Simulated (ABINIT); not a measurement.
**BaTe (Fm-3m): G0W0 in ABINIT against the bands in the self-energy**

Aim: move the bands in the self-energy of a G0W0 run on BaTe (Fm-3m) over a wide range.

Program: ABINIT 10.8.3. Level of theory: PBE and many-body steps on it, plane waves. Results are calculated unless marked as measured.

The database entry behind the starting cell differs from later determinations by our own check (about 0.2 % short), so it need not match the best structure at ambient conditions.

### 1. Set-up

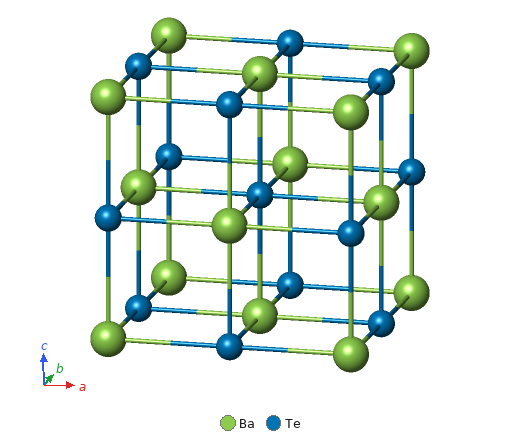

Start, viewed slightly off an axis; barium green, tellurium blue. This picture shows the conventional cell, with its axes. Some periodic images of atoms are drawn too.

As a file:

```cif
data_structure
_symmetry_space_group_name_H-M 'Fm-3m'
_symmetry_Int_Tables_number 225
_cell_length_a 6.9860
_cell_length_b 6.9860
_cell_length_c 6.9860
_cell_angle_alpha 90.000
_cell_angle_beta 90.000
_cell_angle_gamma 90.000
_cell_volume 340.95
loop_
_atom_site_label
_atom_site_type_symbol
_atom_site_symmetry_multiplicity
_atom_site_Wyckoff_symbol
_atom_site_fract_x
_atom_site_fract_y
_atom_site_fract_z
_atom_site_occupancy
Ba1 Ba 4 a 0.00000 0.00000 0.00000 1
Te1 Te 4 b 0.50000 0.00000 0.00000 1
```

The cell and positions come from the Crystallography Open Database and are kept as given unless a step says otherwise. Spin-orbit coupling is left out unless a step names it.

### 2. Screening, 2×2×2 mesh, 151 bands, screening to 176.9 eV

This step: ABINIT 10.8.3; RPA screening on PBE, plane waves, norm-conserving pseudopotentials.

The RPA dielectric matrix is built and inverted for each q.

run.abi

```
acell 3*1.0 Angstrom
rprim 
  -0.000000000000 3.493000000000 3.493000000000
  3.493000000000 -0.000000000000 3.493000000000
  3.493000000000 3.493000000000 -0.000000000000
ntypat 2
znucl 56 52
natom 2
typat 1 2
xred 
  0.000000000000 0.000000000000 0.000000000000
  0.500000000000 0.500000000000 0.500000000000
pp_dirpath "pseudos"
pseudos "Ba.upf, Te.upf"
ecut 34
ngkpt 2 2 2
nshiftk 1
shiftk 0 0 0
kptopt 1
chksymbreak 0
istwfk *1
occopt 1
irdwfk 1
optdriver 3
nband 151
ecuteps 6.5
inclvkb 2
awtr 1
symchi 1
indata_prefix "in"
outdata_prefix "out"
tmpdata_prefix "tmp"
```

Run with:

```bash
$ OMP_NUM_THREADS=1 mpirun -n 4 abinit run.abi > log
```

The log of the run:

```text
.Version 10.8.3 of ABINIT. v10.8.2 released Aug 2026.

 Symmetries : space group Fm -3 m (#225); Bravais cF (face-center cubic)
[... echo of the input left out ...]
== DATASET  1 ==================================================================
-   mpi_nproc: 4, omp_nthreads: 1 (-1 if OMP is not activated)

--- !DatasetInfo
iteration_state: {dtset: 1, }
dimensions: {natom: 2, nkpt: 3, mband: 151, nsppol: 1, nspinor: 1, nspden: 1, mpw: 5577, }
cutoff_energies: {ecut:  34.0, pawecutdg:  -1.0, }
electrons: {nelect:   2.60000000E+01, charge:   0.00000000E+00, occopt:   1.00000000E+00, tsmear:   1.00000000E-02, }

 SCREENING: Calculation of the susceptibility and dielectric matrices

 Based on a program developped by R.W. Godby, V. Olevano, G. Onida, and L. Reining.
 Incorporated in ABINIT by V. Olevano, G.-M. Rignanese, and M. Torrent.
.Using double precision arithmetic ; gwpc =  8

[... cell and pseudopotentials left out ...]
--------------------------------------------------------------------------------

 ==== K-mesh for the wavefunctions ====
 Number of points in the irreducible wedge :     3
[... list of points left out ...]
 Together with 48 symmetry operations and time-reversal symmetry
 yields     8 points in the full Brillouin Zone.

 ==== Q-mesh for the screening function ====
 Number of points in the irreducible wedge :     3
[... list of points left out ...]
 Together with 48 symmetry operations and time-reversal symmetry
 yields     8 points in the full Brillouin Zone.

 setmesh: FFT mesh size selected  =    36x   36x   36
          total number of points  =        46656

 vcoul_init : cutoff-mode = AUXILIARY_FUNCTION
 q-points for optical limit:   1
     1)      0.000010    0.000020    0.000030

- screening: taking advantage of time-reversal symmetry
- Maximum band index for partially occupied states nbvw = 13
- Remaining bands to be divided among processors   nbcw = 138
- Number of bands treated by each node ~34

 Number of electrons calculated from density =   26.0000; Expected =   26.0000
 average of density, n =  0.045201
 r_s =    1.7415
 omega_plasma =   20.5084 [eV]

 calculating chi0 at frequencies [eV] :
  1    0.000000E+00    0.000000E+00
  2    0.000000E+00    2.050837E+01

--------------------------------------------------------------------------------
  q-point number  1        q = ( 0.000000, 0.000000, 0.000000) [r.l.u.]
--------------------------------------------------------------------------------
[... chi0 elements left out ...]
 For q-point:  0.000010 0.000020 0.000030
  dielectric constant =  11.8692
  dielectric constant without local fields =  14.2888

  Average fulfillment of the sum rule on Im[epsilon] for q-point    1 :     83.87  [%]
[... wings left out ...]
  q-point number  2        q = ( 0.500000, 0.000000, 0.000000) [r.l.u.]
--------------------------------------------------------------------------------
[... chi0 elements left out ...]
  Average fulfillment of the sum rule on Im[epsilon] for q-point    2 :     92.20  [%]

 [... 1 further q-points ...]
```

Elapsed: 18 s, on 4 MPI ranks of Arm Neoverse N1, shared host; peak memory 0.87 GiB.

Numbers from this step:

```yaml
eps_infinity_with_local_fields_on_this_mesh_along_the_program_s_q_direction: 11.87
the_same_without_local_fields: 14.29
plasma_frequency: 20.51 eV
plane_waves_in_the_screening_matrix: 459
```

Local fields lower ε∞ by 17 %. On a Γ-centred mesh this coarse the value itself is usually too large, while a short band sum pulls it down.

### 3. 21 bands

This step: G0W0 on PBE, plane waves, norm-conserving pseudopotentials.

run.abi, as its differences from that of step 2:

```diff
@@ -23,8 +23,17 @@
 irdwfk 1
-optdriver 3
-nband 151
+optdriver 4
+nband 21
+gwcalctyp 0
+ecutsigx 34
+symsigma 1
+nkptgw 2
+kptgw 
+  0.0000000000 0.0000000000 0.0000000000
+  0.5000000000 0.5000000000 0.0000000000
+bdgw 
+  11 17
+  12 15
 ecuteps 6.5
-inclvkb 2
-awtr 1
-symchi 1
+irdscr 1
+ppmodel 1
 indata_prefix "in"
```

The log of the run:

```text
.Version 10.8.3 of ABINIT. v10.8.2 released Aug 2026.

 Symmetries : space group Fm -3 m (#225); Bravais cF (face-center cubic)
[... echo of the input left out ...]
== DATASET  1 ==================================================================
-   mpi_nproc: 4, omp_nthreads: 1 (-1 if OMP is not activated)

--- !DatasetInfo
iteration_state: {dtset: 1, }
dimensions: {natom: 2, nkpt: 3, mband: 21, nsppol: 1, nspinor: 1, nspden: 1, mpw: 5577, }
cutoff_energies: {ecut:  34.0, pawecutdg:  -1.0, }
electrons: {nelect:   2.60000000E+01, charge:   0.00000000E+00, occopt:   1.00000000E+00, tsmear:   1.00000000E-02, }

 SIGMA: Calculation of the GW corrections

 Based on a program developped by R.W. Godby, V. Olevano, G. Onida, and L. Reining.
 Incorporated in ABINIT by V. Olevano, G.-M. Rignanese, and M. Torrent.
.Using double precision arithmetic ; gwpc =  8

[... cell and pseudopotentials left out ...]
--------------------------------------------------------------------------------

 ==== K-mesh for the wavefunctions ====
 Number of points in the irreducible wedge :     3
[... list of points left out ...]
 Together with 48 symmetry operations and time-reversal symmetry
 yields     8 points in the full Brillouin Zone.

 ==== Q-mesh for screening function ====
 Number of points in the irreducible wedge :     3
[... list of points left out ...]
 Together with 48 symmetry operations and time-reversal symmetry
 yields     8 points in the full Brillouin Zone.

 vcoul_init : cutoff-mode = AUXILIARY_FUNCTION
 q-points for optical limit:   1
     1)      0.000010    0.000020    0.000030
 setmesh: FFT mesh size selected  =    50x   50x   50
          total number of points  =       125000

 Number of electrons calculated from density =   26.0000; Expected =   26.0000
 average of density, n =  0.045201
 r_s =    1.7415
 omega_plasma =   20.5084 [eV]

 === KS Band Gaps ===
  >>>> For spin  1
   Minimum direct gap =   1.9141 [eV], located at k-point      :   0.5000  0.5000  0.0000
   Fundamental gap    =   1.5408 [eV], Top of valence bands at :   0.0000  0.0000  0.0000
                                       Bottom of conduction at :   0.5000  0.5000  0.0000
 SIGMA fundamental parameters:
 PLASMON POLE MODEL  1
 number of plane-waves for SigmaX                 5577
 number of plane-waves for SigmaC and W            459
 number of plane-waves for wavefunctions          5577
 number of bands                                    21
 number of independent spin polarizations            1
 number of spinorial components                      1
 number of k-points in IBZ                           3
 number of q-points in IBZ                           3
 number of symmetry operations                      48
 number of k-points in BZ                            8
 number of q-points in BZ                            8
 number of frequencies for dSigma/dE                 9
 frequency step for dSigma/dE [eV]                0.25
 number of omega for Sigma on real axis              0
 max omega for Sigma on real axis  [eV]           0.00
 zcut for avoiding poles [eV]                     0.10

 EPSILON^-1 parameters (SCR file):
 dimension of the eps^-1 matrix on file            459
 dimension of the eps^-1 matrix used               459
 number of plane-waves for wavefunctions          5577
 number of bands                                   151
 number of q-points in IBZ                           3
 number of frequencies                               2
 number of real frequencies                          1
 number of imag frequencies                          1

 matrix elements of self-energy operator (all in [eV])

 Perturbative Calculation

--- !SelfEnergy_ee
iteration_state: {dtset: 1, }
kpoint     : [   0.000,    0.000,    0.000, ]
spin       : 1
KS_gap     :    2.952
QP_gap     :    3.882
Delta_QP_KS:    0.931
data: !SigmaeeData |
     Band     E0 <VxcDFT>   SigX SigC(E0)      Z dSigC/dE  Sig(E)    E-E0       E
       11   3.636 -11.650 -14.560   3.474   0.822  -0.217 -11.187   0.463   4.099
       12   3.636 -11.650 -14.560   3.474   0.822  -0.217 -11.187   0.463   4.099
       13   3.636 -11.650 -14.560   3.474   0.822  -0.217 -11.187   0.463   4.099
       14   6.588  -8.112  -4.136  -2.332   0.848  -0.180  -6.718   1.394   7.981
       15   6.594  -8.447  -4.047  -2.419   0.836  -0.196  -6.791   1.656   8.250
       16   6.594  -8.447  -4.047  -2.419   0.836  -0.196  -6.791   1.656   8.250
       17   6.594  -8.447  -4.047  -2.419   0.836  -0.196  -6.791   1.656   8.250

--- !SelfEnergy_ee
iteration_state: {dtset: 1, }
kpoint     : [   0.500,    0.500,    0.000, ]
spin       : 1
KS_gap     :    1.914
QP_gap     :    2.774
Delta_QP_KS:    0.860
data: !SigmaeeData |
     Band     E0 <VxcDFT>   SigX SigC(E0)      Z dSigC/dE  Sig(E)    E-E0       E
       12   3.263 -11.355 -14.238   3.331   0.820  -0.220 -10.988   0.366   3.629
       13   3.263 -11.355 -14.238   3.331   0.820  -0.220 -10.988   0.366   3.629
       14   5.177  -7.544  -3.643  -2.433   0.836  -0.197  -6.318   1.226   6.403
       15   8.114 -10.441  -5.557  -2.117   0.838  -0.194  -8.123   2.318  10.432

== END DATASET(S) ==============================================================
================================================================================

 -outvars: echo values of variables after computation  --------
           etotal      0.0000000000E+00
            nband          21
             nkpt           3
          spgroup         225
 [... the other variables as echoed above ...]

 Calculation completed.
```

Wall time 8.9 s (4 MPI ranks); peak memory 0.8 GiB; 35 s of CPU time.

This step gave:

```yaml
g0w0_gap_on_the_points_computed: 2.304 eV
starting_gap_on_the_mesh: 1.541 eV
k_of_the_valence_top: 0, 0, 0
k_of_the_conduction_bottom: 0.5, 0.5, 0
z_at_the_valence_top: 0.822
z_at_the_conduction_bottom: 0.836
least_direct_g0w0_gap_on_the_computed_points: 2.774 eV
```

### 4. 25 bands

run.abi, as its differences from that of step 3:

```diff
@@ -24,3 +24,3 @@
 optdriver 4
-nband 21
+nband 25
 gwcalctyp 0
```

The log of the run:

```text
.Version 10.8.3 of ABINIT. v10.8.2 released Aug 2026.

 Symmetries : space group Fm -3 m (#225); Bravais cF (face-center cubic)
[... echo of the input left out ...]
== DATASET  1 ==================================================================
-   mpi_nproc: 4, omp_nthreads: 1 (-1 if OMP is not activated)

--- !DatasetInfo
iteration_state: {dtset: 1, }
dimensions: {natom: 2, nkpt: 3, mband: 25, nsppol: 1, nspinor: 1, nspden: 1, mpw: 5577, }
cutoff_energies: {ecut:  34.0, pawecutdg:  -1.0, }
electrons: {nelect:   2.60000000E+01, charge:   0.00000000E+00, occopt:   1.00000000E+00, tsmear:   1.00000000E-02, }

 SIGMA: Calculation of the GW corrections

 Based on a program developped by R.W. Godby, V. Olevano, G. Onida, and L. Reining.
 Incorporated in ABINIT by V. Olevano, G.-M. Rignanese, and M. Torrent.
.Using double precision arithmetic ; gwpc =  8

[... cell and pseudopotentials left out ...]
--------------------------------------------------------------------------------

 ==== K-mesh for the wavefunctions ====
 Number of points in the irreducible wedge :     3
[... list of points left out ...]
 Together with 48 symmetry operations and time-reversal symmetry
 yields     8 points in the full Brillouin Zone.

 ==== Q-mesh for screening function ====
 Number of points in the irreducible wedge :     3
[... list of points left out ...]
 Together with 48 symmetry operations and time-reversal symmetry
 yields     8 points in the full Brillouin Zone.

 vcoul_init : cutoff-mode = AUXILIARY_FUNCTION
 q-points for optical limit:   1
     1)      0.000010    0.000020    0.000030
 setmesh: FFT mesh size selected  =    50x   50x   50
          total number of points  =       125000

 Number of electrons calculated from density =   26.0000; Expected =   26.0000
[...]
number of omega for Sigma on real axis              0
 max omega for Sigma on real axis  [eV]           0.00
 zcut for avoiding poles [eV]                     0.10

 EPSILON^-1 parameters (SCR file):
 dimension of the eps^-1 matrix on file            459
 dimension of the eps^-1 matrix used               459
 number of plane-waves for wavefunctions          5577
 number of bands                                   151
 number of q-points in IBZ                           3
 number of frequencies                               2
 number of real frequencies                          1
 number of imag frequencies                          1

 matrix elements of self-energy operator (all in [eV])

 Perturbative Calculation

--- !SelfEnergy_ee
iteration_state: {dtset: 1, }
kpoint     : [   0.000,    0.000,    0.000, ]
spin       : 1
KS_gap     :    2.952
QP_gap     :    3.837
Delta_QP_KS:    0.885
data: !SigmaeeData |
     Band     E0 <VxcDFT>   SigX SigC(E0)      Z dSigC/dE  Sig(E)    E-E0       E
       11   3.636 -11.650 -14.560   2.993   0.812  -0.232 -11.583   0.067   3.703
       12   3.636 -11.650 -14.560   2.993   0.812  -0.232 -11.583   0.067   3.703
       13   3.636 -11.650 -14.560   2.993   0.812  -0.232 -11.583   0.067   3.703
[...]
--- !SelfEnergy_ee
iteration_state: {dtset: 1, }
kpoint     : [   0.500,    0.500,    0.000, ]
spin       : 1
KS_gap     :    1.914
QP_gap     :    2.905
Delta_QP_KS:    0.990
data: !SigmaeeData |
     Band     E0 <VxcDFT>   SigX SigC(E0)      Z dSigC/dE  Sig(E)    E-E0       E
[...]
14   5.177  -7.544  -3.643  -2.669   0.830  -0.205  -6.522   1.022   6.198
       15   8.114 -10.441  -5.557  -2.414   0.831  -0.204  -8.389   2.052  10.166

== END DATASET(S) ==============================================================
================================================================================

 -outvars: echo values of variables after computation  --------
           etotal      0.0000000000E+00
            nband          25
             nkpt           3
          spgroup         225
 [... the other variables as echoed above ...]

 Calculation completed.
```

Wall time 9.3 s (4 MPI ranks); peak memory 0.8 GiB.

This step gave:

```
G0W0 gap on the points computed              : 2.495 eV
starting gap on the mesh                     : 1.541 eV
k of the valence top                         : 0, 0, 0
k of the conduction bottom                   : 0.5, 0.5, 0
Z at the valence top                         : 0.812
Z at the conduction bottom                   : 0.83
least direct G0W0 gap on the computed points : 2.904 eV
```

### 5. 48 bands

The self-energy is evaluated for the states that the input lists, and the levels follow from it, in one-shot runs by the linearised quasiparticle equation.

run.abi, as its differences from that of step 4:

```diff
@@ -24,3 +24,3 @@
 optdriver 4
-nband 25
+nband 48
 gwcalctyp 0
```

The log of the run:

```text
.Version 10.8.3 of ABINIT. v10.8.2 released Aug 2026.

 Symmetries : space group Fm -3 m (#225); Bravais cF (face-center cubic)
[... echo of the input left out ...]
== DATASET  1 ==================================================================
-   mpi_nproc: 4, omp_nthreads: 1 (-1 if OMP is not activated)

--- !DatasetInfo
iteration_state: {dtset: 1, }
dimensions: {natom: 2, nkpt: 3, mband: 48, nsppol: 1, nspinor: 1, nspden: 1, mpw: 5577, }
cutoff_energies: {ecut:  34.0, pawecutdg:  -1.0, }
[...]
Band     E0 <VxcDFT>   SigX SigC(E0)      Z dSigC/dE  Sig(E)    E-E0       E
[...]
14   5.177  -7.544  -3.643  -3.238   0.819  -0.221  -7.001   0.542   5.719
       15   8.114 -10.441  -5.557  -3.357   0.814  -0.228  -9.197   1.244   9.357

== END DATASET(S) ==============================================================
================================================================================

 -outvars: echo values of variables after computation  --------
           etotal      0.0000000000E+00
            nband          48
             nkpt           3
          spgroup         225
 [... the other variables as echoed above ...]

 Calculation completed.
```

It took 13 s on 4 MPI ranks; peak memory 0.81 GiB.

Numbers from this step:

```yaml
g0w0_gap_on_the_points_computed: 2.571 eV
starting_gap_on_the_mesh: 1.541 eV
k_of_the_valence_top: 0, 0, 0
k_of_the_conduction_bottom: 0.5, 0.5, 0
least_direct_g0w0_gap_on_the_computed_points: 2.957 eV
```

The gap on the mesh goes from 1.54 eV to 2.57 eV, a correction of +1.03 eV.

(Part 1 of 2 ends here.)

[Paths, hosts, dates, memory and timing lines, banners, echoed tables and standing remarks are left out of the program output.]

[Logs are printed without paths, hosts, clocks, repeated set-up lines and the standing remarks that a program may print on its own settings, such as how far it seeks lower states.]

[Runs of the session that timed out or met a known fault of the program may be left out.]

[Hosts, paths, dates, database ids (printed as entryN), source tags and the programs' standing remarks are cut or masked in the printed files.]

[G0W0 gaps are taken among the corrected bands and points alone; a level outside them can change the order at an edge.]

[Where the unnamed code stands beside ABINIT at settings called matched, ABINIT's density can come from a denser mesh and the files from another edition; pairs whose starting gaps differed by over 0.03 eV were left out, so agreement reads better than it is.]
